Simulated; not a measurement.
# C₂H₃BCl₂: one molecule under many settings

How do the results and run time of C₂H₃BCl₂ respond when the settings are drawn wide?

Computed with an electronic-structure code, Gaussian basis. Level: the settings change from run to run.

**1. The relaxed structure**

The structure was relaxed beforehand with PBE0-D4 in a triple-zeta def2 set.

8 atoms, charge 0, spin multiplicity 1.

Atoms are counted from 1 here; the program's logs count them from 0.

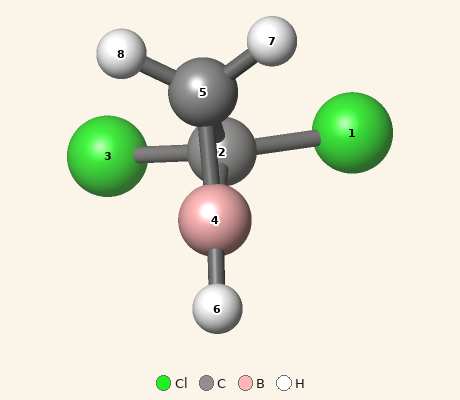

The geometry (chlorine green, carbon grey, boron pink, hydrogen white); atoms are numbered from 1 in the order of the file.

As a file:

```
Cl    0.8791   -0.9704    1.8051
C    -0.2156   -0.4028    0.5616
Cl   -1.7964   -1.1589    0.5763
B    -0.1128    1.0509    0.0831
C     0.3825   -0.0961   -0.8001
H    -0.3044    2.1961    0.2988
H     1.4505   -0.2685   -0.9106
H    -0.1907   -0.4073   -1.6700
```

**2. r2SCAN0/ANO-RCC-VTZP**

This run has charge +1, multiplicity 2, D3(BJ) dispersion, high accuracy.

The input, in.yaml:

```yaml
crystal:
  periodic: [false, false, false]
  atoms:
    - {symbol: Cl, position_ang: [0.879131, -0.970410, 1.805059]}
    - {symbol: C, position_ang: [-0.215631, -0.402843, 0.561587]}
    - {symbol: Cl, position_ang: [-1.796437, -1.158880, 0.576324]}
    - {symbol: B, position_ang: [-0.112832, 1.050883, 0.083070]}
    - {symbol: C, position_ang: [0.382458, -0.096137, -0.800147]}
    - {symbol: H, position_ang: [-0.304355, 2.196057, 0.298771]}
    - {symbol: H, position_ang: [1.450496, -0.268502, -0.910569]}
    - {symbol: H, position_ang: [-0.190729, -0.407268, -1.669994]}
basis:
  gaussian: {orbitals: ANO-RCC-VTZP}
total_charge: 1
magnetization: {spin_polarized: true, initial_magnetization: 1}
hamiltonian: {xc: {name: r2SCAN0}, dispersion: d3bj}
accuracy: high
output: {forces: true}
```

On the command line:

```
$ dft run in.yaml --threads 2 --pin off --events-out ev --progress --plain --max-ram 4352MiB
```

Output (excerpt; [...] marks lines left out):

```text
Warning: the engine holds no damping parameters fitted to this dispersion correction and functional, so the run takes those fitted to r2scan0 beside the three-body term, which d3bj leaves out (hamiltonian.dispersion, under Limitations)
Functional definition: r2SCAN0
  name "r2SCAN0"
  cite "Bursch, Neugebauer, Ehlert & Grimme, J. Chem. Phys. 156, 134105 (2022) doi:10.1063/5.0086040"
  cite "Furness, Kaplan, Ning, Perdew & Sun, J. Phys. Chem. Lett. 11, 8208 (2020) doi:10.1021/acs.jpclett.0c02405"
  cite "Furness, Kaplan, Ning, Perdew & Sun, J. Phys. Chem. Lett. 11, 9248 (2020) doi:10.1021/acs.jpclett.0c03077"
  parent r2scan
[...]
3724 factors; integrals over basis functions are off by at most 3.6e-9 eV
[...]
mean field -27909.61209900 eV, -1025.6593268239 hartree, gradient 5.5e-8 eV, S^2 0.757505; 2 other end points of the search recorded, 0 dependent functions left out
[...]
reference -27909.61210294 eV, -1025.6593269685 hartree; 27, 26 occupied and 173, 174 virtual orbitals, 3724 factors
Total energy: -27909.67823624 eV, -1025.6617573224 hartree
Relativity: scalar
Atom 0 at     0.879131    -0.970410     1.805059 Å, force    -0.950530     1.002524    -0.809885 eV/Å
Atom 1 at    -0.215631    -0.402843     0.561587 Å, force    -0.271255    -5.744409     1.518264 eV/Å
Atom 2 at    -1.796437    -1.158880     0.576324 Å, force     1.105525     1.144002     0.139934 eV/Å
Atom 3 at    -0.112832     1.050883     0.083070 Å, force     0.904690     2.521273    -2.452220 eV/Å
Atom 4 at     0.382458    -0.096137    -0.800147 Å, force    -0.308566     1.310227     0.520573 eV/Å
Atom 5 at    -0.304355     2.196057     0.298771 Å, force    -0.156803    -0.385788     0.424096 eV/Å
Atom 6 at     1.450496    -0.268502    -0.910569 Å, force    -0.065557     0.084758     0.367873 eV/Å
Atom 7 at    -0.190729    -0.407268    -1.669994 Å, force    -0.257506     0.067414     0.291364 eV/Å
Dipole moment:     0.177013     0.460961    -0.458178 e Å
```

Run time: 6.7 min. Hardware: 2 threads of Arm Neoverse V1, shared host; peak memory 1.8 GiB.

Largest force 5.948 eV/Å, ⟨S²⟩ 0.758.

**3. SPW92/6-31++G****

Set apart from the defaults: atoms shaken by 0.15 Å, a grid of angular degree 23.

The input, in.yaml:

```yaml
crystal:
  periodic: [false, false, false]
  atoms:
    - {symbol: Cl, position_ang: [0.916860, -1.030093, 1.961563]}
    - {symbol: C, position_ang: [-0.585619, -0.236465, 0.537550]}
    - {symbol: Cl, position_ang: [-1.757241, -1.188629, 0.704481]}
    - {symbol: B, position_ang: [-0.029126, 1.156252, 0.100517]}
    - {symbol: C, position_ang: [0.669884, -0.023370, -0.576092]}
    - {symbol: H, position_ang: [-0.143035, 2.371185, 0.342113]}
    - {symbol: H, position_ang: [1.674825, -0.215653, -0.829587]}
    - {symbol: H, position_ang: [-0.170633, -0.438693, -1.679923]}
basis:
  gaussian: {orbitals: "6-31++G**", final_grid: {core_spheres: 8, valence_spheres: 7, degree: 23}}
hamiltonian: {xc: {name: SPW92}}
```

Same command.

Output:

```text
Functional definition: SPW92
  name "SPW92"
  cite "Dirac, Proc. Camb. Phil. Soc. 26, 376 (1930) doi:10.1017/S0305004100016108"
  cite "Slater, Phys. Rev. 81, 385 (1951) doi:10.1103/PhysRev.81.385"
  cite "Perdew & Wang, Phys. Rev. B 45, 13244 (1992) doi:10.1103/PhysRevB.45.13244"
  exchange = slater_x
  correlation = pw_c
1223 factors; their error is unknown
mean field evaluation 1: about -27711.4741 eV, gradient 8.5e1 eV
mean field evaluation 2: about -27593.9943 eV, gradient 1.8e2 eV
mean field evaluation 4: about -27729.1535 eV, gradient 1.9e1 eV
mean field evaluation 8: about -27730.1663 eV, gradient 5.2e-1 eV
mean field evaluation 16: about -27730.0989 eV, gradient 7.4e-4 eV
mean field -27730.09888305 eV, -1019.0623378161 hartree, gradient 2.1e-5 eV, S^2 0.000000; 0 other end points of the search recorded, 0 dependent functions left out
reference -27730.09896222 eV, -1019.0623407252 hartree; 27, 27 occupied and 94, 94 virtual orbitals, 1223 factors
Total energy: -27730.09896222 eV, -1019.0623407252 hartree
```

Run time: 0.75 s. Hardware: 2 threads of Arm Neoverse V1, shared host.

**4. wB97/cc-pVTZ-DK**

This run has a point charge of 1.00 e beside it.

The input, in.yaml:

```yaml
crystal:
  periodic: [false, false, false]
  atoms:
    - {symbol: Cl, position_ang: [0.879131, -0.970410, 1.805059]}
    - {symbol: C, position_ang: [-0.215631, -0.402843, 0.561587]}
    - {symbol: Cl, position_ang: [-1.796437, -1.158880, 0.576324]}
    - {symbol: B, position_ang: [-0.112832, 1.050883, 0.083070]}
    - {symbol: C, position_ang: [0.382458, -0.096137, -0.800147]}
    - {symbol: H, position_ang: [-0.304355, 2.196057, 0.298771]}
    - {symbol: H, position_ang: [1.450496, -0.268502, -0.910569]}
    - {symbol: H, position_ang: [-0.190729, -0.407268, -1.669994]}
basis:
  gaussian: {orbitals: cc-pVTZ-DK, point_charges: [{charge: 1.00, position_ang: [5.253, 0.111, -0.075]}]}
hamiltonian: {xc: {name: wB97}}
```

Launched as before.

Output (excerpt; [...] marks lines left out):

```text
Functional definition: wB97
  name "wB97"
  cite "Chai & Head-Gordon, J. Chem. Phys. 128, 084106 (2008) doi:10.1063/1.2834918"
  cite "Becke, J. Chem. Phys. 107, 8554 (1997) doi:10.1063/1.475007"
[...]
  # The coefficients of nought are those of the uniform gas.
[...]
      + integral(e_c_pw_opposite_spin*poly(b97_u_opposite, 1, cos1, cos2, cos3, cos4))
1279 factors; their error is unknown
340 factors; integrals over basis functions are off by at most 2.8e-5 eV
[...]
mean field -27922.55820719 eV, -1026.1350875246 hartree, gradient 3.7e-5 eV, S^2 0.000000; 0 other end points of the search recorded, 0 dependent functions left out
reference -27922.55819745 eV, -1026.1350871667 hartree; 27, 27 occupied and 173, 173 virtual orbitals, 1279 factors
Total energy: -27922.55819745 eV, -1026.1350871667 hartree
Relativity: scalar
```

Run time: 9 s. Hardware: 2 threads of Arm Neoverse V1, shared host.

**5. CCSD/cc-pVTZ**

Options: density fitting with cc-pVTZ-jkfit, relativity set to scalar, correlated electrons set to outside_noble_gas.

Edit in.yaml of step 4 so:

```diff
@@ -12,3 +12,4 @@
 basis:
-  gaussian: {orbitals: cc-pVTZ-DK, point_charges: [{charge: 1.00, position_ang: [5.253, 0.111, -0.075]}]}
-hamiltonian: {xc: {name: wB97}}
+  gaussian: {orbitals: cc-pVTZ, fitting: {mean_field: cc-pVTZ-jkfit}}
+hamiltonian: {xc: {name: HF}, pseudopotentials: {relativity: scalar}}
+correlation: {method: ccsd, electrons: outside_noble_gas}
```

The command is unchanged.

Output (excerpt; [...] marks lines left out):

```text
Functional definition: HF
  name "HF"
  cite "Fock, Z. Phys. 61, 126 (1930) doi:10.1007/BF01340294"
  parent pbe
[...]
569 factors; integrals over basis functions are off by at most 7.1e-1 eV
[...]
mean field -27855.80459140 eV, -1023.6819373914 hartree, gradient 1.4e-6 eV, S^2 0.000000; 0 other end points of the search recorded, 0 dependent functions left out
13 core orbitals not correlated: weight in the atoms' cores, before any rotation towards them, 1.000 or more for the frozen orbitals, at most 0.000 for the correlated occupied ones
reference -27855.80459140 eV, -1023.6819373914 hartree; 14, 14 occupied and 173, 173 virtual orbitals, 569 factors
second order -21.70636891 eV of doubles, -0.00000000 eV of singles
cycle   1  -22.39658637 eV  change   -6.9e-1 eV  update   9.9e-2
[...]
cycle  10  -23.03877640 eV  change    1.3e-5 eV  update   1.4e-5
Total energy: -27878.84336779 eV, -1024.5285968077 hartree
Relativity: scalar
```

It took 28 s on 2 threads of Arm Neoverse V1, shared host; peak memory 2 GiB.

T1 0.011.

**6. PBE-QIDH/ANO-RCC-VTZP**

Edit in.yaml of step 5 so:

```diff
@@ -12,4 +12,3 @@
 basis:
-  gaussian: {orbitals: cc-pVTZ, fitting: {mean_field: cc-pVTZ-jkfit}}
-hamiltonian: {xc: {name: HF}, pseudopotentials: {relativity: scalar}}
-correlation: {method: ccsd, electrons: outside_noble_gas}
+  gaussian: {orbitals: ANO-RCC-VTZP}
+hamiltonian: {xc: {name: PBE-QIDH}}
```

The command is unchanged.

Output (excerpt; [...] marks lines left out):

```text
Functional definition: PBE-QIDH
  name "PBE-QIDH"
  cite "Brémond, Sancho-García, Pérez-Jiménez & Adamo, J. Chem. Phys. 141, 031101 (2014) doi:10.1063/1.4890314"
  cite "Perdew, Burke & Ernzerhof, Phys. Rev. Lett. 77, 3865 (1996) doi:10.1103/PhysRevLett.77.3865"
[...]
1206 factors; integrals over basis functions are off by at most 1.3e-3 eV
[...]
mean field -27897.85588752 eV, -1025.2272940204 hartree, gradient 4.4e-6 eV, S^2 0.000000; 0 other end points of the search recorded, 0 dependent functions left out
13 core orbitals not correlated: weight in the atoms' cores, before any rotation towards them, 1.000 or more for the frozen orbitals, at most 0.000 for the correlated occupied ones
reference -27897.85590521 eV, -1025.2272946705 hartree; 14, 14 occupied and 173, 173 virtual orbitals, 1206 factors
second order -24.71965727 eV of doubles, -0.00000000 eV of singles
Total energy: -27906.09579097 eV, -1025.5301048869 hartree
Relativity: scalar
```

Run time: 16 s. Hardware: 2 threads of Arm Neoverse V1, shared host.

**7. revPBE0/def2-SVP**

Edit in.yaml of step 6 so:

```diff
@@ -12,3 +12,4 @@
 basis:
-  gaussian: {orbitals: ANO-RCC-VTZP}
-hamiltonian: {xc: {name: PBE-QIDH}}
+  gaussian: {orbitals: def2-SVP}
+hamiltonian: {xc: {name: revPBE0}}
+output: {forces: true}
```

Same command.

Output (excerpt; [...] marks lines left out):

```text
Functional definition: revPBE0
  name "revPBE0"
  cite "Zhang & Yang, Phys. Rev. Lett. 80, 890 (1998) doi:10.1103/PhysRevLett.80.890"
  cite "Adamo & Barone, J. Chem. Phys. 110, 6158 (1999) doi:10.1063/1.478522"
  cite "Perdew, Burke & Ernzerhof, Phys. Rev. Lett. 77, 3865 (1996) doi:10.1103/PhysRevLett.77.3865"
[...]
907 factors; integrals over basis functions are off by at most 1.3e-3 eV
[...]
mean field -27827.47797996 eV, -1022.6409536215 hartree, gradient 8.2e-5 eV, S^2 0.000000; 0 other end points of the search recorded, 0 dependent functions left out
[...]
reference -27827.47800913 eV, -1022.6409546935 hartree; 27, 27 occupied and 66, 66 virtual orbitals, 907 factors
Total energy: -27827.47800913 eV, -1022.6409546935 hartree
Atom 0 at     0.879131    -0.970410     1.805059 Å, force     0.268399    -0.111388     0.314390 eV/Å
Atom 1 at    -0.215631    -0.402843     0.561587 Å, force     0.024912    -0.089700    -0.036788 eV/Å
Atom 2 at    -1.796437    -1.158880     0.576324 Å, force    -0.397269    -0.158904     0.008885 eV/Å
Atom 3 at    -0.112832     1.050883     0.083070 Å, force    -0.020350     0.156613     0.018586 eV/Å
Atom 4 at     0.382458    -0.096137    -0.800147 Å, force     0.006900    -0.007564    -0.015098 eV/Å
Atom 5 at    -0.304355     2.196057     0.298771 Å, force    -0.055479     0.357167     0.060724 eV/Å
Atom 6 at     1.450496    -0.268502    -0.910569 Å, force     0.348553    -0.049676    -0.053128 eV/Å
Atom 7 at    -0.190729    -0.407268    -1.669994 Å, force    -0.175666    -0.096548    -0.297570 eV/Å
Dipole moment:     0.121397     0.208434    -0.295581 e Å
```

Wall time 2 s (2 threads of Arm Neoverse V1, shared host).

Largest force 0.428 eV/Å, dipole 1.83 D.

**8. wB97/def2-mTZVPP**

This run has coordinates scaled by 0.96, a point charge of -1.00 e beside it, high accuracy.

The input, in.yaml:

```yaml
crystal:
  periodic: [false, false, false]
  atoms:
    - {symbol: Cl, position_ang: [0.843966, -0.931594, 1.732856]}
    - {symbol: C, position_ang: [-0.207006, -0.386729, 0.539124]}
    - {symbol: Cl, position_ang: [-1.724580, -1.112524, 0.553271]}
    - {symbol: B, position_ang: [-0.108319, 1.008848, 0.079747]}
    - {symbol: C, position_ang: [0.367160, -0.092291, -0.768141]}
    - {symbol: H, position_ang: [-0.292180, 2.108215, 0.286820]}
    - {symbol: H, position_ang: [1.392476, -0.257762, -0.874146]}
    - {symbol: H, position_ang: [-0.183100, -0.390977, -1.603194]}
basis:
  gaussian: {orbitals: def2-mTZVPP, point_charges: [{charge: -1.00, position_ang: [6.311, -0.232, 0.178]}]}
hamiltonian: {xc: {name: wB97}}
accuracy: high
```

Same command.

Output (excerpt; [...] marks lines left out):

```text
Functional definition: wB97
  name "wB97"
  cite "Chai & Head-Gordon, J. Chem. Phys. 128, 084106 (2008) doi:10.1063/1.2834918"
  cite "Becke, J. Chem. Phys. 107, 8554 (1997) doi:10.1063/1.475007"
[...]
  # The coefficients of nought are those of the uniform gas.
[...]
      + integral(e_c_pw_opposite_spin*poly(b97_u_opposite, 1, cos1, cos2, cos3, cos4))
2573 factors; integrals over basis functions are off by at most 3.7e-9 eV
601 factors; integrals over basis functions are off by at most 2.6e-9 eV
[...]
mean field -27842.98216498 eV, -1023.2107219117 hartree, gradient 1.0e-8 eV, S^2 0.000000; 0 other end points of the search recorded, 0 dependent functions left out
reference -27842.98216400 eV, -1023.2107218759 hartree; 27, 27 occupied and 99, 99 virtual orbitals, 2573 factors
Total energy: -27842.98216400 eV, -1023.2107218759 hartree
```

It took 21 s on 2 threads of Arm Neoverse V1, shared host; peak memory 0.67 GiB.

**9. PBE-QIDH/def2-mTZVP**

Options: multiplicity 3, atoms shaken by 0.08 Å.

The input, in.yaml:

```yaml
crystal:
  periodic: [false, false, false]
  atoms:
    - {symbol: Cl, position_ang: [0.956895, -1.038175, 1.915199]}
    - {symbol: C, position_ang: [-0.165520, -0.534346, 0.566128]}
    - {symbol: Cl, position_ang: [-1.707772, -1.111633, 0.556580]}
    - {symbol: B, position_ang: [-0.114502, 1.063193, 0.141669]}
    - {symbol: C, position_ang: [0.334489, -0.156782, -0.847527]}
    - {symbol: H, position_ang: [-0.328635, 2.099594, 0.233764]}
    - {symbol: H, position_ang: [1.540106, -0.217393, -0.953296]}
    - {symbol: H, position_ang: [-0.233379, -0.260341, -1.502746]}
basis:
  gaussian: {orbitals: def2-mTZVP}
magnetization: {spin_polarized: true, initial_magnetization: 2}
hamiltonian: {xc: {name: PBE-QIDH}}
```

The command is unchanged.

Output (excerpt; [...] marks lines left out):

```text
Functional definition: PBE-QIDH
  name "PBE-QIDH"
  cite "Brémond, Sancho-García, Pérez-Jiménez & Adamo, J. Chem. Phys. 141, 031101 (2014) doi:10.1063/1.4890314"
  cite "Perdew, Burke & Ernzerhof, Phys. Rev. Lett. 77, 3865 (1996) doi:10.1103/PhysRevLett.77.3865"
[...]
1003 factors; integrals over basis functions are off by at most 1.2e-3 eV
[...]
mean field -27813.77952695 eV, -1022.1375447584 hartree, gradient 8.5e-6 eV, S^2 2.016470; 0 other end points of the search recorded, 0 dependent functions left out
13 core orbitals not correlated: weight in the atoms' cores, before any rotation towards them, 1.000 or more for the frozen orbitals, at most 0.000 for the correlated occupied ones
reference -27813.77954047 eV, -1022.1375452554 hartree; 15, 13 occupied and 82, 84 virtual orbitals, 1003 factors
second order -19.33413166 eV of doubles, -0.00000000 eV of singles
Total energy: -27820.22425103 eV, -1022.3743839999 hartree
```

Run time: 5.5 s. Hardware: 2 threads of Arm Neoverse V1, shared host.

⟨S²⟩ 2.016.

**10. B2PLYP/STO-3G**

Options: atoms shaken by 0.08 Å.

The input, in.yaml:

```yaml
crystal:
  periodic: [false, false, false]
  atoms:
    - {symbol: Cl, position_ang: [0.842443, -0.967805, 1.844525]}
    - {symbol: C, position_ang: [-0.324640, -0.403600, 0.591119]}
    - {symbol: Cl, position_ang: [-1.851899, -1.171200, 0.604843]}
    - {symbol: B, position_ang: [-0.245682, 1.102537, 0.078494]}
    - {symbol: C, position_ang: [0.267692, -0.155508, -0.877088]}
    - {symbol: H, position_ang: [-0.241789, 2.179840, 0.185485]}
    - {symbol: H, position_ang: [1.373319, -0.206634, -0.770810]}
    - {symbol: H, position_ang: [-0.170221, -0.440448, -1.697608]}
basis:
  gaussian: {orbitals: STO-3G}
hamiltonian: {xc: {name: B2PLYP}}
```

Launched as before.

Output (excerpt; [...] marks lines left out):

```text
Functional definition: B2PLYP
  name "B2PLYP"
  cite "Grimme, J. Chem. Phys. 124, 034108 (2006) doi:10.1063/1.2148954"
  cite "Becke, Phys. Rev. A 38, 3098 (1988) doi:10.1103/PhysRevA.38.3098"
  cite "Lee, Yang & Parr, Phys. Rev. B 37, 785 (1988) doi:10.1103/PhysRevB.37.785"
[...]
441 factors; integrals over basis functions are off by at most 8.5e-5 eV
[...]
mean field -27519.28319086 eV, -1011.3150040239 hartree, gradient 5.8e-6 eV, S^2 0.000000; 0 other end points of the search recorded, 0 dependent functions left out
13 core orbitals not correlated: weight in the atoms' cores, before any rotation towards them, 1.000 or more for the frozen orbitals, at most 0.000 for the correlated occupied ones
reference -27519.28330843 eV, -1011.3150083446 hartree; 14, 14 occupied and 9, 9 virtual orbitals, 441 factors
second order -5.56581868 eV of doubles, -0.00000000 eV of singles
Total energy: -27520.78607947 eV, -1011.3702341619 hartree
```

Run time: 0.9 s. Hardware: 2 threads of Arm Neoverse V1, shared host.

**11. All runs side by side**

```
                level  charge  multiplicity               geometry  functions  energy (eV)     time
 r2SCAN0/ANO-RCC-VTZP       1             2                relaxed        200   -27909.678  6.7 min
      SPW92/6-31++G**       0             1                 shaken        121   -27730.099   0.75 s
      wB97/cc-pVTZ-DK       0             1  relaxed, point charge        200   -27922.558      9 s
         CCSD/cc-pVTZ       0             1                relaxed        200   -27878.843     28 s
PBE-QIDH/ANO-RCC-VTZP       0             1                relaxed        200   -27906.096     16 s
     revPBE0/def2-SVP       0             1                relaxed         93   -27827.478      2 s
     wB97/def2-mTZVPP       0             1   scaled, point charge        126   -27842.982     21 s
  PBE-QIDH/def2-mTZVP       0             3                 shaken        110   -27820.224    5.5 s
        B2PLYP/STO-3G       0             1                 shaken         36   -27520.786    0.9 s
```

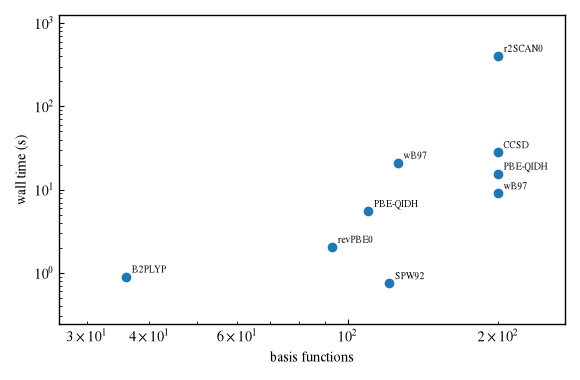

Wall time against the number of basis functions (shared host).

**12. Results**

```
                                         quantity                          value
                                             runs                              9
                                         quickest        SPW92/6-31++G**, 0.75 s
                                          slowest  r2SCAN0/ANO-RCC-VTZP, 6.7 min
spread of total energies, same state and geometry                        78.6 eV
```

In words: r2SCAN0/ANO-RCC-VTZP took 538 times as long as SPW92/6-31++G**. The jobs differ in tasks and options as well as level. The totals spread over 79 eV; they can't be compared across methods or bases. Some of these runs are scalar-relativistic and others not, which shifts the totals of all-electron atoms past neon by eV; core potentials, where a basis has them, take the core out of the total altogether. At the PBE0-D4/def2-TZVP geometry and in the same state, runs without warnings or point charges leave forces up to 0.43 eV/Å (revPBE0/def2-SVP).
